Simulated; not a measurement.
# ZnO (P6_3mc):V_O, thermodynamic levels from a 72-atom cell

Charge states of V_O in ZnO (P6_3mc), set against the band edges. Model: a cell of 72 host atoms with 1 O taken out.

Program: an electronic-structure code. Level of theory: place-levels on r2SCAN runs: charge-transition levels and formation energies with image-charge correction and potential alignment at the atomic sites; PAW set soft_1. Results are calculated unless marked as measured.

Experimental background.

For ZnO, wurtzite (bulk crystal), “Band structure of ZnO from resonant x-ray emission spectroscopy” (2008, arxiv:0805.4641) quotes earlier work: band gap (fundamental direct gap at Gamma, experimental literature value) 3.4 eV [Rounded literature value quoted in passing for comparison with theory; sample, method and …].

## Step 1: The starting structure

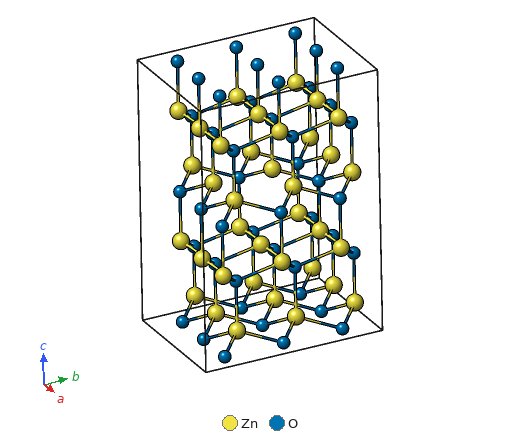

The cell as given, slightly off an axis (zinc yellow, oxygen blue). Some periodic images of atoms are drawn too.

The cell holds 71 atoms: 36 Zn and 35 O. Its edges and angles: a = 9.705 Å, b = 9.705 Å, c = 10.424 Å, α = 90.0°, β = 90.0°, γ = 120.0°. It derives from ZnO (space group P6_3mc). Nearest the centre at fractional (0.556, 0.444, 0.440): Zn30 at 1.97 Å, Zn61 at 1.97 Å, Zn37 at 1.97 Å, Zn33 at 1.98 Å, O59 at 3.21 Å, O28 at 3.21 Å, O35 at 3.21 Å, O32 at 3.21 Å.

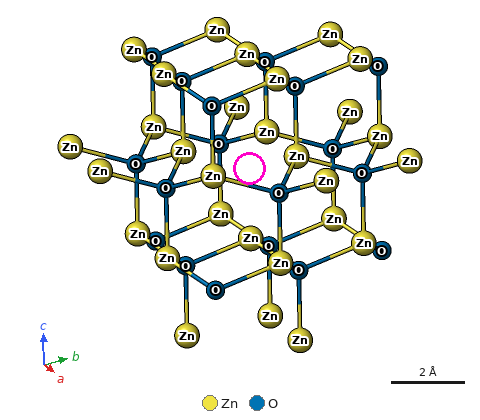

The atoms within 5 Å of the centre. A ring marks the centre wherever it is empty.

Screening for the image-charge correction: ε∞ = (5.30, 5.30, 5.34), ε0 = (10.07, 10.07, 10.93), from a response run on this crystal (DFPT, PBEsol) at that run's own cell.

The cell's shortest repeat is 9.7 Å.

## Step 2: Charge states

Levels follow from differences of total energies between charge states, each relaxed by itself.

Each atom starts 0.05 Å or so off its site in a random direction: a symmetric start keeps its symmetry, and would miss off-centre moves and Jahn–Teller distortions. Forces are taken at one point at (¼, ¼, ¼). The cell holds 1 electron more than the neutral one, with a uniform background that keeps it neutral on the whole. The electron count is odd, so at least one spin is unpaired; this run locks the moment at 1 μB.

The sampling was tested on the host first: at the k-points planned (1x1x1 shifted 0.25 0.25 0.25) its energy lies -0.008 eV an atom from the dense-mesh value, under the bound of 0.02 eV set for this test; that bounds the host's error, not the defect's.

One of the inputs; charge, spin and start change from state to state.

qm1_M1.relax/input.yaml

```yaml
crystal:
  lattice:
    - [9.70468648, 0.0, 0.0]
    - [-4.85234324, 8.40450503, 0.0]
    - [0.0, 0.0, 10.424417]
  atoms:
    - { symbol: Zn, position: [0.22222222, 0.11111111, 0.25020876] }
    - { symbol: Zn, position: [0.11111111, 0.22222222, 0.00020876] }
    - { symbol: O, position: [0.22222222, 0.11111111, 0.43994624] }
[... 2 atom lines left out ...]
    - { symbol: Zn, position: [0.11111111, 0.22222222, 0.50020876] }
[... 4 atom lines left out ...]
    - { symbol: O, position: [0.22222222, 0.44444444, 0.43994624] }
[... 15 atom lines left out ...]
    - { symbol: O, position: [0.55555556, 0.11111111, 0.43994624] }
    - { symbol: O, position: [0.44444444, 0.22222222, 0.18994624] }
[... 1 atom line left out ...]
    - { symbol: Zn, position: [0.44444444, 0.22222222, 0.50020876] }
[... 1 atom line left out ...]
    - { symbol: O, position: [0.44444444, 0.22222222, 0.68994624] }
    - { symbol: Zn, position: [0.55555556, 0.44444444, 0.25020876] }
[... 1 atom line left out ...]
    - { symbol: O, position: [0.44444444, 0.55555556, 0.18994624] }
    - { symbol: Zn, position: [0.55555556, 0.44444444, 0.75020876] }
    - { symbol: Zn, position: [0.44444444, 0.55555556, 0.50020876] }
[... 1 atom line left out ...]
    - { symbol: O, position: [0.44444444, 0.55555556, 0.68994624] }
[... 2 atom lines left out ...]
    - { symbol: O, position: [0.55555556, 0.77777778, 0.43994624] }
[... 10 atom lines left out ...]
    - { symbol: Zn, position: [0.77777778, 0.22222222, 0.50020876] }
[... 4 atom lines left out ...]
    - { symbol: O, position: [0.88888889, 0.44444444, 0.43994624] }
    - { symbol: O, position: [0.77777778, 0.55555556, 0.18994624] }
[... 1 atom line left out ...]
    - { symbol: Zn, position: [0.77777778, 0.55555556, 0.50020876] }
[... 1 atom line left out ...]
    - { symbol: O, position: [0.77777778, 0.55555556, 0.68994624] }
[... 2 atom lines left out ...]
    - { symbol: O, position: [0.88888889, 0.77777778, 0.43994624] }
[... 2 atom lines left out ...]
    - { symbol: Zn, position: [0.77777778, 0.88888889, 0.50020876] }
[... 1 atom line left out ...]
    - { symbol: O, position: [0.77777778, 0.88888889, 0.68994624] }
  host:
    repeats: [3, 3, 2]
    atoms:
      - { symbol: Zn, position: [0.66666667, 0.33333333, 0.50041752] }
      - { symbol: Zn, position: [0.33333333, 0.66666667, 0.00041752] }
      - { symbol: O, position: [0.66666667, 0.33333333, 0.87989248] }
      - { symbol: O, position: [0.33333333, 0.66666667, 0.37989248] }
total_charge: -1
basis:
  ecutwfc: 500
  xc_grid: 2
hamiltonian:
  xc: r2scan
  pseudopotentials: { kind: paw, paw: { folder: soft_1 } }
kpoints:
  mp_grid: { grid: [1, 1, 1], shift: [0.25, 0.25, 0.25] }
magnetization:
  spin_polarized: true
  initial_magnetization: 1
  spin_locking: { lock_magnetization: hard }
scf:
  occupations: { method: fixed }
  max_iter: 60
output:
  forces: true
  charged_corrections:
    epsilon: [5.3, 5.3, 5.34]
    static_epsilon: [10.07, 10.07, 10.93]
    defect_position: [0.555556, 0.444444, 0.439946]
relax:
  f_tol: 0.02
  max_steps: 80
  random_displacement: { amplitude: 0.05, seed: 7508 }
checkpoint:
  write: "../qm1_M1.relax.run"
  compress: false
  write_wavefunctions: true
  write_every: 100000
```

Command:

```sh
dft run input.yaml --threads 4 --pin off --max-ram 15073MiB --backend cpu --events-out ev --progress --plain --runs-dir out
```

The relaxed structure is kept and the sampling changed to a 2×2×2 shifted mesh.

The run of this state that the levels use, under r2SCAN:

qm1_M1.point/input.yaml

```yaml
crystal:
  checkpoint: "../qm1_M1.relax.run"
  host: checkpoint
total_charge: -1
basis:
  ecutwfc: 500
  xc_grid: 2
hamiltonian:
  xc: r2scan
  pseudopotentials: { kind: paw, paw: { folder: soft_1 } }
kpoints:
  mp_grid: { grid: [2, 2, 2], shift: [0.5, 0.5, 0.5] }
magnetization:
  spin_polarized: true
  initial_magnetization: 1
  spin_locking: { lock_magnetization: hard }
scf:
  occupations: { method: fermi_dirac, width: 0.01 }
  max_iter: 60
output:
  forces: true
  eigenvalues: true
  charged_corrections:
    epsilon: [5.3, 5.3, 5.34]
    static_epsilon: [10.07, 10.07, 10.93]
    defect_position: [0.555556, 0.444444, 0.439946]
  eigenstates: { localisation: true }
  populations: true
  efg: {}
checkpoint:
  read: "../qm1_M1.relax.run"
  write: "../qm1_M1.point.run"
  compress: false
  write_wavefunctions: false
  write_every: 100000
```

Relaxations under r2SCAN at one point at (¼, ¼, ¼); times on 4 threads of Arm Neoverse V2, shared host:

| charge | moment (μB) | occupations | outcome | steps | largest displacement against the far atoms (Å) | time |
| --- | --- | --- | --- | --- | --- | --- |
| −1 | 1 | fixed | converged | 6 | 0.28 | 6.6 min |
| 0 | 0 | fixed | converged | 5 | 0.26 | 2.6 min |
| +1 | 1 | fixed | converged | 5 | 0.08 | 5.8 min |
| +2 | 0 | fixed | converged | 5 | 0.47 | 2.7 min |

Single points under r2SCAN at a 2×2×2 shifted mesh; times on 4 threads of Arm Neoverse V2, shared host:

| charge | moment (μB) | occupations | outcome | time |
| --- | --- | --- | --- | --- |
| −1 | 1 | fermi-dirac | converged | 7 min |
| 0 | 0 | fermi-dirac | converged | 2.7 min |
| +1 | 1 | fermi-dirac | converged | 6.2 min |
| +2 | 0 | fermi-dirac | converged | 2.7 min |

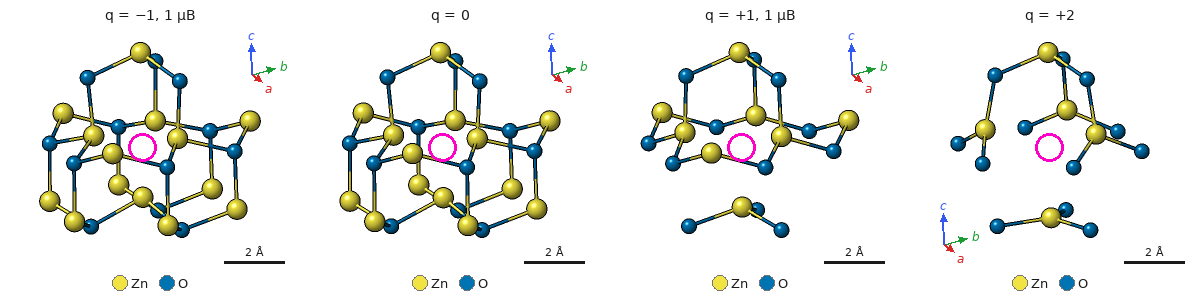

The structures near the centre after relaxation with r2SCAN, by charge. A ring marks the centre wherever it is empty.

Distances (Å) from the ideal centre to the nearest atoms after relaxation with r2SCAN:

| charge | moment (μB) | 1. | 2. | 3. | 4. | 5. | 6. |
| --- | --- | --- | --- | --- | --- | --- | --- |
| −1 | 1 | Zn 1.71 | Zn 1.74 | Zn 1.75 | Zn 1.75 | O 3.12 | O 3.13 |
| 0 | 0 | Zn 1.71 | Zn 1.76 | Zn 1.76 | Zn 1.77 | O 3.13 | O 3.13 |
| +1 | 1 | Zn 2.03 | Zn 2.05 | Zn 2.05 | Zn 2.06 | O 3.18 | O 3.18 |
| +2 | 0 | Zn 2.37 | Zn 2.38 | Zn 2.39 | Zn 2.45 | O 3.21 | O 3.21 |

## Step 3: Levels against the band edges, r2SCAN

A charged cell interacts with its images and the background, and its potential has another zero than the host's. place-levels removes the first by a point-charge model, screened by the static dielectric constant since the ions have relaxed around the charge, and the second by comparing potentials at atoms far from the defect.

The host is a run of the defect-free crystal in the same cutoffs, grids and k-points, so that basis and sampling errors cancel in part in the differences. The host is run in a cell of 4 atoms on a matching mesh. Its band edges are searched through the zone by a band path, so the gap is smaller than, or equal to, that on the mesh. Chemical potentials are energies per atom of O (O2 molecule), run with the same functional and cutoff.

levels.point.yaml

```yaml
host:
  run: host.point.run
states: [qm1_M1.point.run, q0.point.run, qp1_M1.point.run, qp2.point.run]
geometry_from:
  qm1_M1.point.run: qm1_M1.relax.run
  q0.point.run: q0.relax.run
  qp1_M1.point.run: qp1_M1.relax.run
  qp2.point.run: qp2.relax.run
  host.point.run: host.relax.run
chemical_potentials:
  O:
    energy: -565.989614
    dataset: <sha256 of the dataset>
epsilon: [5.3, 5.3, 5.34]
static_epsilon: [10.07, 10.07, 10.93]
vertical:
  - { from: qm1_M1.point.run, to: qm1_M1.point_neutral.run }
  - { from: qp1_M1.point.run, to: qp1_M1.point_neutral.run }
  - { from: qp2.point.run, to: qp2.point_neutral.run }
```

Command:

```sh
dft place-levels levels.point.yaml -- --threads 4 --pin off --max-ram 15073MiB
```

Numbers of over 12 decimals in the logs are rounded to 6 here.

Log:

```text
[... repeated set-up lines and file paths are left out, and long positions are rounded to six places ...]
(+2/+1) 0.950 eV above the valence edge, 0.285 eV under the conduction edge; not on the lower envelope
(+1/0) 0.446 eV above the valence edge, 0.789 eV under the conduction edge; not on the lower envelope
(0/-1) 1.270 eV above the valence edge (+2.495 eV without the band-filling correction), in the conduction band
(+2/0) 0.698 eV above the valence edge, 0.537 eV under the conduction edge: charges between them are lowest nowhere
formation energy of charge +2: +2.724 eV with the Fermi level at the valence edge
formation energy of charge +1: +3.674 eV with the Fermi level at the valence edge
formation energy of charge 0: +4.120 eV with the Fermi level at the valence edge
formation energy of charge -1: +5.391 eV with the Fermi level at the valence edge
vertical -1 to 0: no energy, since no alignment is typed
  the change from vertical[0].from (qm1_M1.point.run) to vertical[0].to (qm1_M1.point_neutral.run): by its potential at epsilon [5.3, 5.3, 5.34] it stands at 0.037 0.961 0.331, with an rms radius of about 6.3 Å (3.5 3.5 3.9 Å across the planes of the cell's [...]
vertical +1 to 0: no energy, since no alignment is typed
  the change from vertical[1].from (qp1_M1.point.run) to vertical[1].to (qp1_M1.point_neutral.run): by its potential at epsilon [5.3, 5.3, 5.34] it stands at 0.544 0.456 0.446, with an rms radius of about 2.3 Å (1.3 1.3 1.4 Å across the planes of the cell's [...]
vertical +2 to 0: no energy, since no alignment is typed
  the change from vertical[2].from (qp2.point.run) to vertical[2].to (qp2.point_neutral.run): by its potential at epsilon [5.3, 5.3, 5.34] it stands at 0.542 0.459 0.470, with an rms radius of about 3.9 Å (2.2 2.2 2.5 Å across the planes of the cell's [...]
  edges by r2scan, gap 1.235 eV; the host is sampled to repeats of 19.41 Å
  the defect's cells are sampled to repeats of 19.41 Å, like sampling
  charge +2: -139662.6990 eV with its correction of +0.516 eV, at epsilon [10.07, 10.07, 10.93], aligned at sites: -0.1608 eV, mean over 33 atomic sites at or beyond 4.85 Å from the defect at [0.5556, 0.4444, 0.4399], with -0.007866 for the charge's moments [...]
  charge +1: -139654.8313 eV with its correction of +0.105 eV, at epsilon [10.07, 10.07, 10.93], aligned at sites: -0.1044 eV, mean over 33 atomic sites at or beyond 4.85 Å from the defect at [0.5556, 0.4444, 0.4399], with +0.000000 for the charge's moments [...]
  charge 0: +0.000 eV for its dipole among its images, +0.002 omitted
  charge -1: -139638.0551 eV with its correction of +0.197 eV, at epsilon [10.07, 10.07, 10.93], aligned at sites: +0.0125 eV, mean over 33 atomic sites at or beyond 4.85 Å from the defect at [0.5556, 0.4444, 0.4399], with +0.002090 for the charge's moments [...]
  of states[3] (qp2.point.run): it parts from the run at its places by a charge that spreads by about 2.2 Å along one vector (1.5 Å or more is wide), by its potential at epsilon [5.3, 5.3, 5.34], taken for that of held ions (one typed too small widens it), [...]
  of states[2] (qp1_M1.point.run): stability_check_not_made
  of states[1] (q0.point.run): its displacements don't fall off away from the defect: farther atoms stand 0.015 Å off the host's places. [...]
  of states[0] (qm1_M1.point.run): it parts from the run at its places by a charge that spreads by about 3.5 Å along one vector (1.5 Å or more is wide), by its potential at epsilon [5.3, 5.3, 5.34], taken for that of held ions (one typed too small widens it), [...]
  of vertical[0].from (qm1_M1.point.run): its displacements don't fall off away from the defect: farther atoms stand 0.017 Å off the host's places. [...]
  of vertical[0].to (qm1_M1.point_neutral.run): its displacements don't fall off away from the defect: farther atoms stand 0.017 Å off the host's places. [...]
  of vertical[1].from (qp1_M1.point.run): stability_check_not_made
  of vertical[2].from (qp2.point.run): it parts from the run at its places by a charge that spreads by about 2.2 Å along one vector (1.5 Å or more is wide), by its potential at epsilon [5.3, 5.3, 5.34], taken for that of held ions (one typed too small widens [...]
```

Elapsed: 0.41 s, on 4 threads of Arm Neoverse V2, shared host.

Under r2SCAN the gap is 1.23 eV, (+2/+1) 0.95, (+1/0) 0.45, (0/−1) 1.27 (outside the gap) (with band filling) eV; the steps are inverted, so the lowest state changes at (+2/0) 0.70 eV.

Levels between the charges placed, in eV above the valence top:

|  | gap (eV) | (+2/+1) | (+1/0) | (0/−1) |
| --- | --- | --- | --- | --- |
| r2SCAN | 1.23 | 0.95 | 0.45 | 1.27 |

Corrections by state:

| charge | moment (μB) | image terms and alignment (eV) | band filling (eV) | ε used | over the lowest of its charge, as the program ranks them, band filling apart (eV) |
| --- | --- | --- | --- | --- | --- |
| +2 | 0.0 | 0.516 | - | principal values (10.07, 10.07, 10.93) | 0.000 |
| +1 | 1.0 | 0.105 | - | principal values (10.07, 10.07, 10.93) | 0.000 |
| 0 | 0.0 | 0.000 | - | - | 0.000 |
| −1 | 1.0 | 0.197 | -1.224 | principal values (10.07, 10.07, 10.93) | 0.000 |

The charged structures listed were also run neutral, and place-levels reads from each pair, by the potential or the spins, how wide the charge is by which they differ; that can be the carrier of either run.

| charge | rms radius (Å) | spread where it is widest against the cell (Å) | wide from (Å) | reading |
| --- | --- | --- | --- | --- |
| +2 | 3.9 | 2.16 | 1.46 | wide |
| +1 | 2.3 | 1.34 | 1.46 | narrow |
| −1 | 6.3 | 3.51 | 1.46 | wide |

The neutral runs of these pairs need not share the spin of the lowest neutral state, and very wide values only mean spread over the cell.

From the program's caveats on the states, each cut to its opening words:

- charge +2: it parts from the run at its places by a charge that spreads by about 2.2 Å along one vector (1.5 Å or more is wide), by its potential at epsilon [5.3, 5.3, [...]
- charge +2: its alignment with the host at atomic sites is doubtful: the mean over the far sites moves by -0.0588 eV from their farther parts to their nearer, more than [...]
- charge +1 (1 μB), −1 (1 μB): flagged: stability check not made
- charge 0: its displacements don't fall off away from the defect: farther atoms stand 0.015 Å off the host's places
- charge −1 (1 μB): it parts from the run at its places by a charge that spreads by about 3.5 Å along one vector (1.5 Å or more is wide), by its potential at epsilon [5.3, 5.3, [...]
- charge −1 (1 μB): a band-filling correction moves a carrier to the host's band edge, which changes its energy by -1.224 eV
- charge −1 (1 μB): its alignment with the host at atomic sites is doubtful: the mean over the far sites moves by -0.0601 eV from their farther parts to their nearer, more than [...]
- charge −1 (1 μB): its displacements don't fall off away from the defect: farther atoms stand 0.017 Å off the host's places
- charge −1 (1 μB): its moments are held at its close (magnetization.spin_locking), by a field of 0.169 eV a Bohr magneton, and its energy and levels are of the state that this [...]

The host's formation energy from the elements is -1.633 eV per atom; it sets how far the chemical potentials can move.

Limit set by the element alone; other compounds of these elements are not counted. Chemical potentials from the elements' reference states: O 0.00 eV, Zn -3.27 eV. Formation energies (O-rich), with the Fermi level at the valence top and at the conduction bottom (gap 1.23 eV):

| charge | at valence top (eV) | at conduction bottom (eV) | correction included (eV) |
| --- | --- | --- | --- |
| +2 | 2.72 | 5.19 | 0.52 |
| +1 | 3.67 | 4.91 | 0.10 |
| 0 | 4.12 | 4.12 | 0.00 |
| −1 | 5.39 | 4.16 | -1.03 |

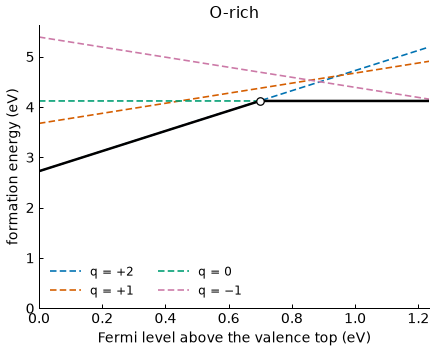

Formation energy against Fermi level; the thick line follows the lowest charge state and circles mark the transition levels.

Limit set by the element alone; other compounds of these elements are not counted. Chemical potentials from the elements' reference states: Zn 0.00 eV, O -3.27 eV. Formation energy by charge state (Zn-rich; gap 1.23 eV):

| charge | at valence top (eV) | at conduction bottom (eV) | correction included (eV) |
| --- | --- | --- | --- |
| +2 | -0.54 | 1.93 | 0.52 |
| +1 | 0.41 | 1.64 | 0.10 |
| 0 | 0.85 | 0.85 | 0.00 |
| −1 | 2.12 | 0.89 | -1.03 |

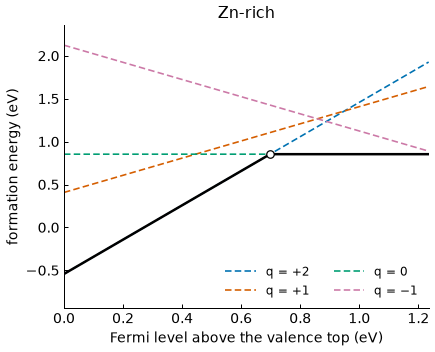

Formation energy against Fermi level; the thick line follows the lowest charge state and circles mark the transition levels.

(Continued in part 2 of 2.)

[Logs are printed without paths, hosts, clocks, repeated set-up lines and the standing remarks that a program may print on its own settings, such as how far it seeks lower states.]

[Hosts, paths, dates, database ids (printed as entryN), source tags and the programs' standing remarks are cut or masked in the printed files.]

[Where a table of states has a column of steps, it counts the stored structures, which are thinned; the runs took as many ionic steps or more.]

[A defect's name tells the site on which it was built; relaxed atoms can leave that site.]

[For some hosts the program warned that the k-mesh of the response run may be too coarse for force constants and the static dielectric constant; such warnings are not shown here.]
